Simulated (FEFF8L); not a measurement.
# EXAFS of GdZn at the Gd L₃ edge

GdZn in the cubic space group Pm3̄m, with a = 3.618 Å. The EXAFS of the Gd atoms was computed with FEFF from the structure: scattering paths within 6.5 Å, amplitude factor 1. Left: the oscillations, weighted by k². Right: the size of their Fourier transform over k from 3 to 11.5 1/Å. Ticks at the foot mark the neighbours' distances.

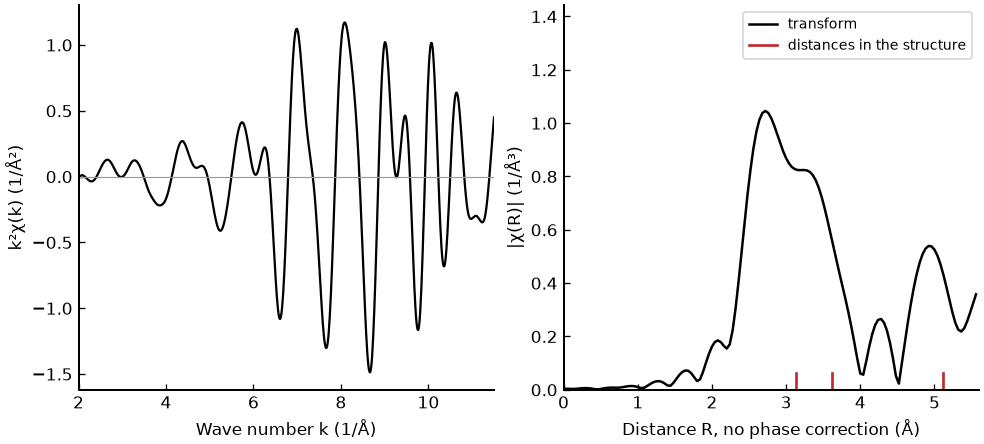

The transform's highest peak stands at 2.72 Å, 0.41 Å short of the nearest shell (eight Zn at 3.13 Å): without a phase correction peaks appear at too small a distance. Farther out follow six Gd at 3.62 Å and 12 Gd at 5.12 Å. The damping is that of 150 K in a Debye model with an assumed Debye temperature of 210 K. As all pairs share one Debye temperature, stiff bonds come out too soft and soft ones too stiff.

The run (FEFF8L, EXAFS paths, GdZn, core hole full) took 1.1 s on 1 thread of AMD EPYC 7R43 (Zen 3), shared host.
